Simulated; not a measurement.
# How volume shifts the phonons of LuSb

LuSb (space group Fm3̄m, No. 225); a = 5.997 Å. Phonons computed with PBEsol in the unnamed code at this volume V and at 0.97 and 1.03 V.

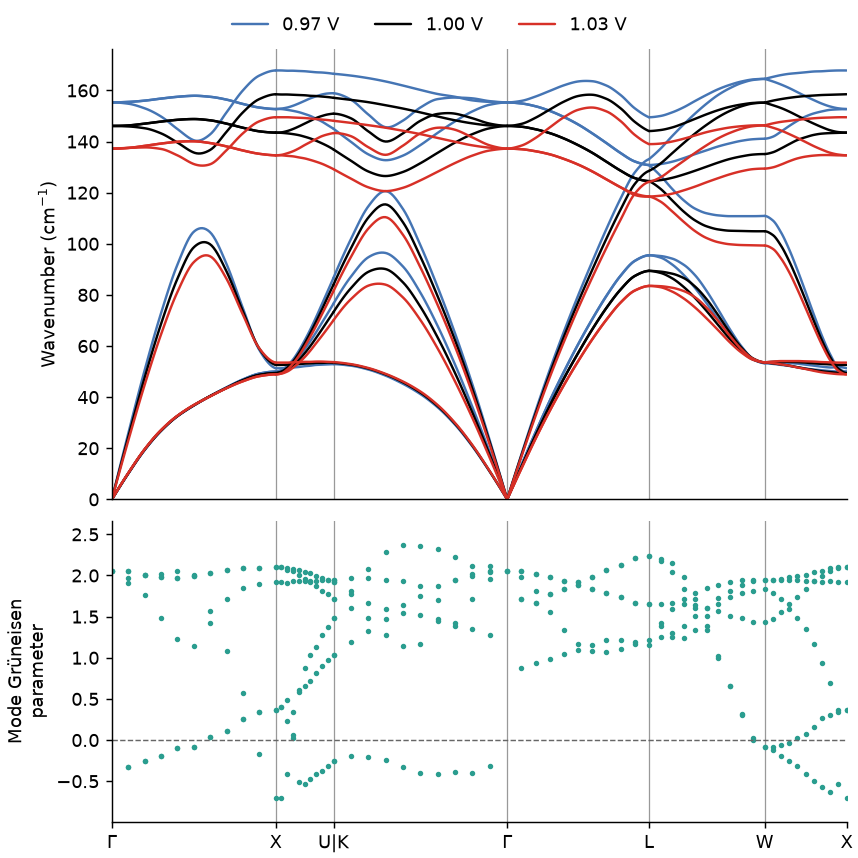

From 97 to 103 % of the volume the highest frequency goes from 168 cm⁻¹ to 153 cm⁻¹. Not every branch softens on expansion: branch 1 between K and Γ, about 30 % of the way from K hardens. The lower panel gives the mode Grüneisen parameters, −d ln ω / d ln V, one dot for each branch and wavevector. Their median on this path is 1.71. The lowest, −0.7, is negative: that mode hardens when the crystal expands.

Wall times in the study that this comes from, which may hold more runs than are used here (unnamed code, PBEsol, LuSb, 2 atoms, cutoff 420 eV), all on 4 threads of Arm Neoverse V1, shared host:

| run | k-mesh | q-mesh | runs | wall time |
| --- | --- | --- | --- | --- |
| SCF | 6×6×6 | – | 1 | 0.74 s |
| cell relaxation | 12×12×12 | – | 2 | 7 to 9.9 s each |
| DFPT phonons | 12×12×12 | – | 1 | 19 s |
| DFPT phonons | 12×12×12 | 4×4×4 | 3 | 9.5 to 10 min each |
| SCF | 12×12×12 | – | 2 | 2 s each |
